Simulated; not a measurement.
## Bands by layer and vacuum level of trilayer CaHBr

Wanted: the bands by layer, the work function or ionisation potential, and valence spectra of trilayer CaHBr.

Main program and level: unnamed code; DFT, PBEsol, plane-wave PAW, default files, scalar-relativistic.

**1. The structure**

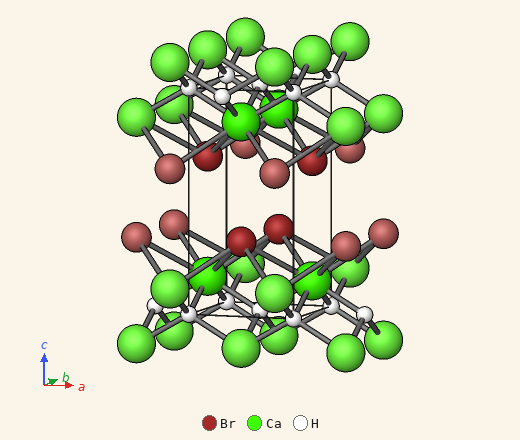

The cell as given, slightly off an axis (bromine red, calcium green, hydrogen white). Some periodic images of atoms are drawn too.

**2. The crystal that the slab is cut from**

The crystal itself, as given and without relaxation, is the reference for what the surface changes.

input.yaml reads:

```yaml
crystal:
  lattice:
    - [3.858, 0.0, 0.0]
    - [0.0, 3.858, 0.0]
    - [0.0, 0.0, 7.911]
  atoms:
    - { symbol: Br, position: [0.5, 0.0, 0.33] }
    - { symbol: Br, position: [0.0, 0.5, 0.67] }
    - { symbol: Ca, position: [0.5, 0.0, 0.86] }
    - { symbol: Ca, position: [0.0, 0.5, 0.14] }
    - { symbol: H, position: [0.5, 0.5, 0.0] }
    - { symbol: H, position: [0.0, 0.0, 0.0] }
kpoints:
  mp_grid: { grid: [6, 6, 4] }
scf:
  occupations: { method: fermi_dirac, width: 0.02 }
  n_extra_bands: 4
hamiltonian:
  xc: pbesol
  pseudopotentials: { kind: paw }
output:
  forces: true
  stress: true
```

On the command line:

```
dft run input.yaml --threads 2 --pin off --max-ram 6144MiB --backend cpu --events-out ev --progress --plain --runs-dir out
```

Numbers of over 12 decimals in the logs are rounded to 6 here.

Output:

```text
scf.n_extra_bands = 4 over 18 filled bands (N_el = 36.0): the run solves 22 bands
Engine: dft, aarch64-unknown-linux-gnu
Pseudopotentials: kind: paw
Pseudopotential: Br, paw, valence charge 7, recommended cutoff 420 eV (normal), Br.paw
Pseudopotential: Ca, paw, valence charge 10, recommended cutoff 420 eV (normal), Ca.paw
Pseudopotential: H, paw, valence charge 1, recommended cutoff 420 eV (normal), H.paw
Functional definition: PBEsol
  exchange = pbesol_x
  correlation = pbesol_c
Crystal: 6 atoms, lattice volume = 117.749 Å³
Basis set: ecut = 420 eV, 2323 PW (Γ), exchange–correlation on 54×54×108 points (8 copies of the dense FFT grid, shifted against one another)
Bands: 22, of which v1, the nominal top of the filled ones, is band 18 counted from 1 (17 counted from 0)
Symmetry: 16 space group operations
Space group: P4/nmm (ITA 129), of the structure as read, at distance tolerance 4.9e-5 Å
k-points: 30 of 144
Non-local potential: Br, projectors of the file, l = 0: 2, l = 1: 2, l = 2: 2
Non-local potential: Ca, projectors of the file, l = 0: 3, l = 1: 2, l = 2: 2
Non-local potential: H, projectors of the file, l = 0: 2, l = 1: 1
PAW form: soft (Blöchl's): semilocal exchange-correlation on the pseudo side does not see the compensation charge
PAW frozen core: Br, regenerated for the run's functional, and the local potential with it (the file was generated under x = pbe(κ = 0.804, μ = 0.219515), c = pbe(β = 0.066725))
PAW frozen core: Ca, regenerated for the run's functional, and the local potential with it (the file was generated under x = pbe(κ = 0.804, μ = 0.219515), c = pbe(β = 0.066725))
PAW one-centre angular grid: Br, 110 points (default); XC on 64 Gauss nodes
PAW one-centre angular grid: Ca, 110 points (default); XC on 64 Gauss nodes
PAW one-centre angular grid: H, 110 points (default); XC on 64 Gauss nodes
Initial density: superposition of atomic densities (neutral atoms: chi_scale 0, normalization atom), corrected by the library's trained network
Initial wavefunctions: pseudopotential atomic-orbital guess
Functional: x = pbesol(κ = 0.804, μ = 0.123457), c = pbesol(β = 0.046)
SCF iter   1: F=—  HF=-9099.713092 eV  |F-HF|=—  |Δ(HF+E_count)|=         —  Δρ=4.83e-3  dr2=2.28e-2  ethr=1.77e-3  ⟨swp⟩=9.1  Hψ=3925  notcnv=0
preconditioner: auto → none  [insulator: Δε(μ)=3.517 eV  Ē_g=8.705 eV  σ=0.020 eV  W_gap=1.00  n_scr=16 (ndim 8)  ℏωp=15.3 eV  f_vac=0.002  D(μ)=0.00/eV (n_scr^D=0)  ε∞_Penn≈4.1]
SCF iter   2: F=—  HF=-9099.706112 eV  |F-HF|=—  |Δ(HF+E_count)|=   6.98e-3  Δρ=1.71e-3  dr2=2.23e-3  ethr=6.33e-5  ⟨swp⟩=2.2  Hψ=1262  notcnv=0
SCF iter   3: F=—  HF=-9099.705757 eV  |F-HF|=—  |Δ(HF+E_count)|=   3.55e-4  Δρ=2.97e-4  dr2=6.46e-5  ethr=6.18e-6  ⟨swp⟩=2.2  Hψ=1078  notcnv=0
SCF iter   4: F=—  HF=-9099.705786 eV  |F-HF|=—  |Δ(HF+E_count)|=   2.88e-5  Δρ=8.05e-5  dr2=3.40e-6  ethr=1.79e-7  ⟨swp⟩=2.2  Hψ=1102  notcnv=0
SCF iter   5: F=—  HF=-9099.705789 eV  |F-HF|=—  |Δ(HF+E_count)|=   2.60e-6  Δρ=1.54e-5  dr2=1.02e-6  ethr=9.45e-9  ⟨swp⟩=2.4  Hψ=1066  notcnv=0
SCF iter   6: F=—  HF=-9099.705789 eV  |F-HF|=—  |Δ(HF+E_count)|=   1.14e-7  Δρ=8.09e-6  dr2=3.35e-7  ethr=2.83e-9  ⟨swp⟩=2.0  Hψ=895  notcnv=0
SCF iter   7: F=-9099.705789 eV  HF=-9099.705789 eV  |F-HF|=2.38e-9  |Δ(HF+E_count)|=   7.31e-8  Δρ=2.17e-6  dr2=7.59e-9  ethr=2.78e-10  ⟨swp⟩=3.2  Hψ=2571  notcnv=0
SCF 1 converged in 7 iterations: F = -9099.705789 eV  dr2 = 7.59e-9
  greatest PAW one-centre occupation: 0.995 electrons in one spin orbital (limit 2), on the Ca atom at site 3 (counted from 0), in its partial waves of l = 0
SCF converged after 7 iterations
Free energy (F): -9099.705789 eV
Harris-Foulkes:  -9099.705789 eV  (|F-HF|=2.38e-9)
Internal energy: -9099.705789 eV  (E = F + TS)
E sigma→0 (E₀):  -9099.705789 eV
Fermi energy:    6.025013 eV
--- Per-component energies (eV) ---
  E_band       = -324.041275
  E_kinetic    = 850.995208
  E_local      = -2077.785053  (includes V_loc(G=0)·N_el)
  E_nonlocal   = 272.701479
  E_hartree    = 679.009991
  E_xc         = -814.211139
  E_vxc        = -573.807252  (∫ρ·V_xc dr)
  E_paw        = -6080.191437  (= ΣΔE_a)
  E_vpaw       = -154.165029  (= ΣTr[D̂ρ^β])
  E_aug_tail   = -0.002415  (compensation charges beyond the density's cutoff)
  E_ewald      = -1930.644551
  E_core_change = 0.422129  (= ΣΔE_core)
  E_smearing   = -0.000000  (= −TS)
  E_closure    = -0.000000  (closes the sum)
  Σ components = -9099.705789   (vs F -9099.705789, Δ=0.00e0)
--- Forces (eV/Å), atoms counted from 1 ---
  atom   1  Br     0.00000000     0.00000000    -0.62470788
  atom   2  Br     0.00000000     0.00000000     0.62470788
  atom   3  Ca     0.00000000     0.00000000    -1.13963288
  atom   4  Ca     0.00000000     0.00000000     1.13963288
  atom   5  H      0.00000000     0.00000000     0.00000000
  atom   6  H      0.00000000     0.00000000     0.00000000
  max |Σ_I F_I| component: 5.42e-20 eV/Å
--- Stress (GPa, compression-positive) ---
       -0.777380       0.000000       0.000000
        0.000000      -0.777380       0.000000
        0.000000       0.000000      -0.573952
  P = ⅓ Tr σ = -0.7096 GPa (-7.096 kbar)
```

Elapsed: 2.4 s, on 2 threads of Arm Neoverse V1, shared host; peak memory 0.38 GiB.

Reading the cycles: dr2 is the Hartree energy of the density residual (eV), the measure of convergence; HF is the Harris–Foulkes estimate of the energy, which meets the free energy F at convergence.

Numbers from this step:

* free energy: -9099.7058 eV
* Fermi energy: 6.025 eV
* gap by band count: 3.567 eV
* symmetry operations: 16
* pressure: -0.7096 GPa

The largest force, 1.14 eV/Å, shows that the atoms would still move at this level, mesh and basis.

**3. Relaxation**

System of this step: CaHBr. The cell holds 18 atoms: 6 Br, 6 Ca and 6 H. Its edges and angles: a = 3.858 Å, b = 3.858 Å, c = 36.043 Å, α = 90.0°, β = 90.0°, γ = 90.0°. It derives from CaHBr. How the cell was made: sheets cut from a layered crystal; 3 sheets. Regions: L1, 1 atom (1 Br); L2, 1 atom (1 Ca); L3, 2 atoms (2 H); mid, 4 atoms (2 Ca and 2 H); rest, 10 atoms (3 Ca, 5 Br and 2 H). Vacuum lies along c.

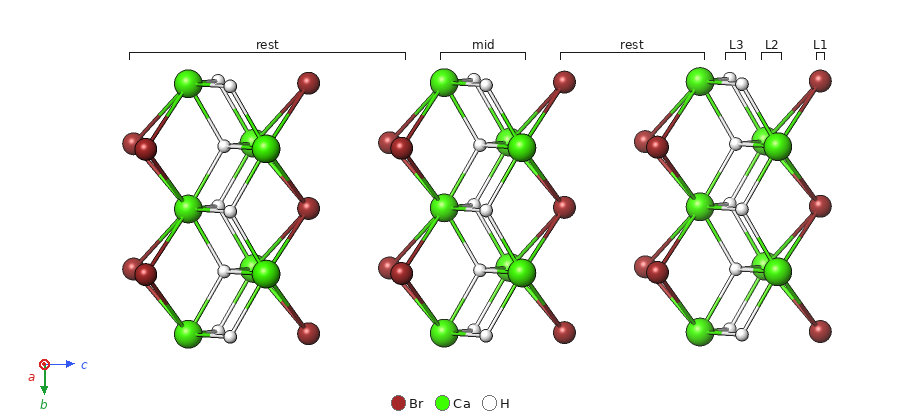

The cell of this step (bromine red, calcium green, hydrogen white). 1×2×1 cells are drawn. Some periodic images of atoms are drawn too.

The cut or typed positions aren't at rest, and spectra shift with geometry, so the relaxation comes first. A dispersion term is on, which sets the spacing of the sheets.

input.yaml reads:

```yaml
crystal:
  lattice:
    - [3.858, 0.0, 0.0]
    - [0.0, 3.858, 0.0]
    - [0.0, 0.0, 36.04326]
  atoms:
    - { symbol: Br, position: [0.5, 0.0, 0.791916713] }
    - { symbol: Ca, position: [0.0, 0.5, 0.750214326] }
    - { symbol: H, position: [0.5, 0.5, 0.719486251] }
    - { symbol: H, position: [0.0, 0.0, 0.719486251] }
    - { symbol: Ca, position: [0.5, 0.0, 0.688758176] }
    - { symbol: Br, position: [0.0, 0.5, 0.647055788] }
    - { symbol: Br, position: [0.5, 0.0, 0.572430463] }
    - { symbol: Ca, position: [0.0, 0.5, 0.530728075] }
    - { symbol: H, position: [0.5, 0.5, 0.5] }
    - { symbol: H, position: [0.0, 0.0, 0.5] }
    - { symbol: Ca, position: [0.5, 0.0, 0.469271925] }
    - { symbol: Br, position: [0.0, 0.5, 0.427569537] }
    - { symbol: Br, position: [0.5, 0.0, 0.352944212] }
    - { symbol: Ca, position: [0.0, 0.5, 0.311241824] }
    - { symbol: H, position: [0.5, 0.5, 0.280513749] }
    - { symbol: H, position: [0.0, 0.0, 0.280513749] }
    - { symbol: Ca, position: [0.5, 0.0, 0.249785674] }
    - { symbol: Br, position: [0.0, 0.5, 0.208083287] }
kpoints:
  mp_grid: { grid: [6, 6, 1] }
scf:
  occupations: { method: fermi_dirac, width: 0.02 }
  n_extra_bands: 14
hamiltonian:
  xc: pbesol
  pseudopotentials: { kind: paw }
  dispersion: d3bj
output:
  forces: true
  write_potential: true
  volumetric_format: []
relax:
  f_tol: 0.03
  max_steps: 45
```

Output:

```text
[...]
Crystal: 18 atoms, lattice volume = 536.474 Å³
Basis set: ecut = 420 eV, 10585 PW (Γ), exchange–correlation on 54×54×486 points (8 copies of the dense FFT grid, shifted against one another)
Bands: 68, of which v1, the nominal top of the filled ones, is band 54 counted from 1 (53 counted from 0)
Symmetry: 16 space group operations
[...]
k-points: 10 of 36
[...]
SCF iter   1: F=—  HF=-27302.414810 eV  |F-HF|=—  |Δ(HF+E_count)|=         —  Δρ=4.00e-3  dr2=7.60e-2  ethr=1.77e-3  ⟨swp⟩=17.5  Hψ=4677  notcnv=0
[...]
SCF iter   6: F=-27302.392118 eV  HF=-27302.392118 eV  |F-HF|=5.71e-8  |Δ(HF+E_count)|=   1.88e-6  Δρ=1.08e-5  dr2=5.05e-7  ethr=6.55e-9  ⟨swp⟩=9.2  Hψ=5486  notcnv=0
SCF 1 converged in 6 iterations: F = -27302.392118 eV  dr2 = 5.05e-7
[...]
relax step   1: F+E_penalty+E_count = -27302.39211849 eV  Δ(F+E_penalty+E_count) = +0.000e0 eV  max|allowed force component| = 1.162e0 eV/Å  Δτ_max = 0.0000 Å  (6 SCF iters, dr2 threshold 2.25e-5 eV, accepted)
[...]
iter 1 solved again at ethr=1.85e-4 eV; its pass at ethr=3.10e-3 eV (dr2=2.00e-1 eV) is discarded
[...]
SCF iter   6: F=-27302.974663 eV  HF=-27302.974662 eV  |F-HF|=3.56e-7  |Δ(HF+E_count)|=   6.14e-6  Δρ=7.83e-6  dr2=3.77e-7  ethr=6.67e-9  ⟨swp⟩=11.9  Hψ=5558  notcnv=0
SCF 2 converged in 6 iterations: F = -27302.974663 eV  dr2 = 3.77e-7
  Residual-converged pass: ⟨swp⟩=1.1  Hψ=721  notcnv=0  max |occ|·‖R‖ = 6.9e-9 eV (tolerance 1.0e-8 eV)  dr2=3.77e-7  dr2_onsite=1.98e-8  max |Δocc| = 0.0e0
[...]
relax step   2: F+E_penalty+E_count = -27302.97466279 eV  Δ(F+E_penalty+E_count) = -5.825e-1 eV  max|allowed force component| = 2.956e-1 eV/Å  Δτ_max = 0.1987 Å  (6 SCF iters, dr2 threshold 8.43e-5 eV, accepted)
SCF iter   1: F=—  HF=-27303.108825 eV  |F-HF|=—  |Δ(HF+E_count)|=         —  Δρ=6.85e-3  dr2=2.60e-1  ethr=2.21e-3  ⟨swp⟩=6.7  Hψ=2247  notcnv=0  defer=28
[...]
SCF iter   6: F=-27303.067362 eV  HF=-27303.067361 eV  |F-HF|=8.77e-7  |Δ(HF+E_count)|=   8.19e-6  Δρ=1.14e-5  dr2=1.04e-6  ethr=5.06e-9  ⟨swp⟩=11.9  Hψ=6028  notcnv=0
SCF 3 converged in 6 iterations: F = -27303.067362 eV  dr2 = 1.04e-6
[...]
relax step   3: F+E_penalty+E_count = -27303.06736165 eV  Δ(F+E_penalty+E_count) = -9.270e-2 eV  max|allowed force component| = 4.891e-2 eV/Å  Δτ_max = 0.1928 Å  (6 SCF iters, dr2 threshold 5.46e-6 eV, accepted)
[...]
relax step   4: F+E_penalty+E_count = -27303.12774996 eV  Δ(F+E_penalty+E_count) = -6.039e-2 eV  max|allowed force component| = 8.002e-2 eV/Å  Δτ_max = 0.1950 Å  (8 SCF iters, accepted)
[...]
relax step   5: F+E_penalty+E_count = -27303.17948191 eV  Δ(F+E_penalty+E_count) = -5.173e-2 eV  max|allowed force component| = 5.475e-2 eV/Å  Δτ_max = 0.1930 Å  (8 SCF iters, accepted)
[...]
relax step   6: F+E_penalty+E_count = -27303.21452630 eV  Δ(F+E_penalty+E_count) = -3.504e-2 eV  max|allowed force component| = 1.657e-2 eV/Å  Δτ_max = 0.1951 Å  (6 SCF iters, dr2 threshold 1.40e-6 eV, accepted)
[...]
relax step   7: F+E_penalty+E_count = -27303.21452655 eV  Δ(F+E_penalty+E_count) = -2.476e-7 eV  max|allowed force component| = 1.656e-2 eV/Å  Δτ_max = 0.0000 Å  (3 SCF iters, accepted)
[...]
relax step   8: F+E_penalty+E_count = -27303.22347200 eV  Δ(F+E_penalty+E_count) = -8.945e-3 eV  max|allowed force component| = 1.272e-2 eV/Å  Δτ_max = 0.1786 Å  (8 SCF iters, accepted)
SCF iter   1: F=—  HF=-27303.226590 eV  |F-HF|=—  |Δ(HF+E_count)|=         —  Δρ=1.53e-3  dr2=1.29e-2  ethr=1.12e-4  ⟨swp⟩=6.0  Hψ=1604  notcnv=0  defer=76
[...]
SCF iter   7: F=-27303.223945 eV  HF=-27303.223945 eV  |F-HF|=7.28e-9  |Δ(HF+E_count)|=   5.30e-8  Δρ=1.49e-6  dr2=1.12e-8  ethr=9.26e-11  ⟨swp⟩=9.9  Hψ=4801  notcnv=0
SCF 9 converged in 7 iterations: F = -27303.223945 eV  dr2 = 1.12e-8
relax step   9: F+E_penalty+E_count = -27303.22394504 eV  Δ(F+E_penalty+E_count) = -4.730e-4 eV  max|allowed force component| = 6.541e-3 eV/Å  Δτ_max = 0.0341 Å  (7 SCF iters, accepted)
NSCF: frozen V_eff on 10 k-points
the band table was solved once a step of the walk had ended and its energy, with any forces and stress, was formed, with the checks that follow a solve (4343 applications of the Hamiltonian). They found nothing against the state; the energy, forces and stress were not computed again (output.eigenvalues in the input reference)
WARN: The output density's exchange-correlation potential varies sharply where the density is thin. Do not read a vacuum level from v_tot or v_xc, or from such a field of the output density. On a cell that repeats whose density bears no net charge and no dipole along the vacuum's axis use v_es (v_loc + v_h of the components); under efield.dipole_correction with no amplitude use v_es + v_field, which holds any externa [...]
SCF converged after 7 iterations
Free energy (F): -27303.223945 eV
[...]
Internal energy: -27303.223945 eV  (E = F + TS)
E sigma→0 (E₀):  -27303.223945 eV
Fermi energy:    2.393416 eV
[...]
--- Forces (eV/Å), atoms counted from 1 ---
  atom   1  Br     0.00000000     0.00000000    -0.00019177
  atom   2  Ca    -0.00000000     0.00000000     0.00156517
  atom   3  H      0.00000000     0.00000000     0.00021010
  atom   4  H     -0.00000000     0.00000000     0.00021010
  atom   5  Ca     0.00000000     0.00000000    -0.00153294
  atom   6  Br     0.00000000     0.00000000    -0.00540359
  atom   7  Br     0.00000000     0.00000000     0.00654114
  atom   8  Ca     0.00000000     0.00000000     0.00078631
  atom   9  H      0.00000000     0.00000000     0.00000000
  atom  10  H      0.00000000     0.00000000    -0.00000000
  atom  11  Ca     0.00000000     0.00000000    -0.00078631
  atom  12  Br     0.00000000     0.00000000    -0.00654114
  atom  13  Br     0.00000000     0.00000000     0.00540359
  atom  14  Ca     0.00000000     0.00000000     0.00153294
  atom  15  H      0.00000000     0.00000000    -0.00021010
  atom  16  H      0.00000000     0.00000000    -0.00021010
  atom  17  Ca    -0.00000000     0.00000000    -0.00156517
  atom  18  Br     0.00000000     0.00000000     0.00019177
  max |Σ_I F_I| component: 8.13e-20 eV/Å
--- Band table (eV; the first three rows and the last of 10) ---
  k-point 0: bands = [... 50 lower, 0.1331, 0.1343, 0.1744, 0.5812, 4.1969, 4.3889, 4.4805, 4.9912, ... 10 higher]
  k-point 1: bands = [... 50 lower, 0.2081, 0.2414, 0.4110, 0.5412, 4.6829, 4.7404, 4.8586, 4.8969, ... 10 higher]
  k-point 2: bands = [... 50 lower, 0.1404, 0.2201, 0.4250, 0.4406, 4.8290, 5.0556, 5.2337, 5.2407, ... 10 higher]
  k-point 9: bands = [... 50 lower, -0.5093, -0.5093, -0.4282, -0.4282, 4.5598, 4.5598, 4.9510, 4.9510, ... 10 higher]
--- Relaxed structure (9 steps of the walk, 9 accepted, 0 SCFs on fresh bases) ---
  F+E_penalty+E_count = -27303.22394504 eV   max|allowed force component| = 6.541e-3 eV/Å
  atoms:
    - { symbol: Br, position: [0.5, 0, 0.765255] }
    - { symbol: Ca, position: [0, 0.5, 0.729520] }
    - { symbol: H, position: [0.5, 0.5, 0.695443] }
    - { symbol: H, position: [0, 0, 0.695443] }
    - { symbol: Ca, position: [0.5, 0, 0.661153] }
    - { symbol: Br, position: [0, 0.5, 0.628397] }
    - { symbol: Br, position: [0.5, 0, 0.566930] }
    - { symbol: Ca, position: [0, 0.5, 0.534199] }
    - { symbol: H, position: [0.5, 0.5, 0.5] }
    - { symbol: H, position: [0, 0, 0.5] }
    - { symbol: Ca, position: [0.5, 0, 0.465801] }
    - { symbol: Br, position: [0, 0.5, 0.433070] }
    - { symbol: Br, position: [0.5, 0, 0.371603] }
    - { symbol: Ca, position: [0, 0.5, 0.338847] }
    - { symbol: H, position: [0.5, 0.5, 0.304557] }
    - { symbol: H, position: [0, 0, 0.304557] }
    - { symbol: Ca, position: [0.5, 0, 0.270480] }
    - { symbol: Br, position: [0, 0.5, 0.234745] }
```

Wall time 1.9 min (2 threads); peak memory 0.95 GiB.

Relaxation path:

| step | energy less that of the first step (eV) | largest force component (eV/Å) |
| --- | --- | --- |
| 1 | 0.0000 | 1.1617 |
| 2 | -0.5825 | 0.2956 |
| 3 | -0.6752 | 0.0489 |
| 4 | -0.7356 | 0.0800 |
| 5 | -0.7874 | 0.0547 |
| 6 | -0.8224 | 0.0166 |
| 7 | -0.8224 | 0.0166 |
| 8 | -0.8314 | 0.0127 |
| 9 | -0.8318 | 0.0065 |

Forces are held to the 16 operations that the run works with; a distortion that breaks them can't arise in this run.

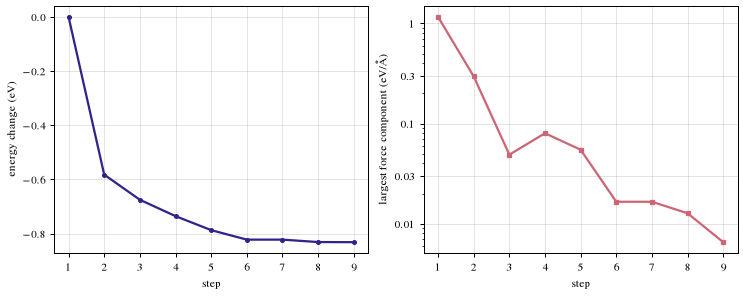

Energy and largest force along the relaxation.

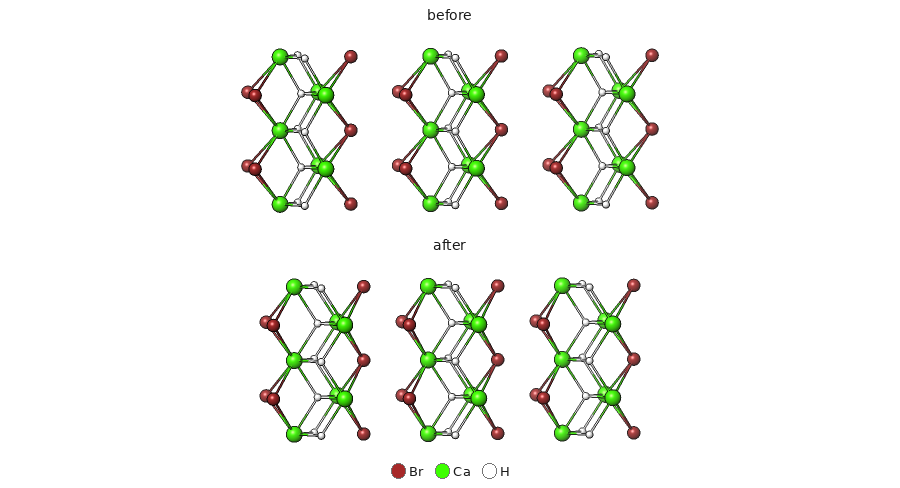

Before and after, at one scale.

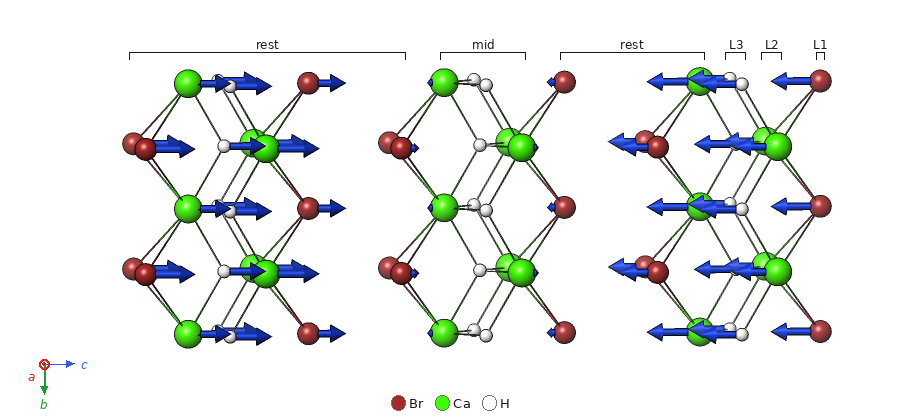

Displacements in the relaxation, exaggerated; the longest in the cell stands for 0.99 Å. 1×2×1 cells are drawn. Some periodic images of atoms are drawn too.

The atoms that moved most (Å):

```
atom     dx     dy      dz  length
 Ca5  0.000  0.000  -0.995   0.995
Ca14  0.000  0.000   0.995   0.995
 Br1  0.000  0.000  -0.961   0.961
Br18  0.000  0.000   0.961   0.961
 H16  0.000  0.000   0.867   0.867
 H15  0.000  0.000   0.867   0.867
  H3  0.000  0.000  -0.867   0.867
  H4  0.000  0.000  -0.867   0.867
```

Numbers from this step:

- free energy: -27303.2239 eV
- Fermi energy: 2.393 eV
- gap on the k-mesh: 3.616 eV
- ionisation potential, upper face: 6.536 eV
- upper vacuum level less the lowest empty level (Kohn–Sham affinity): 2.921 eV
- ionisation potential, lower face: 6.536 eV

The relaxation ends 46 meV an atom lower, with a largest force component of 0.0065 eV/Å.

(Part 1 of 3 ends here.)

[Logs are printed without paths, hosts, clocks, repeated set-up lines and the standing remarks that a program may print on its own settings, such as how far it seeks lower states.]

[Hosts, paths, dates, database ids (printed as entryN), source tags and the programs' standing remarks are cut or masked in the printed files.]

[Maps of the electrostatic potential energy from the program leave out the sawtooth potential of an applied field or a dipole correction, so their vacuum need not be flat; work functions include it.]
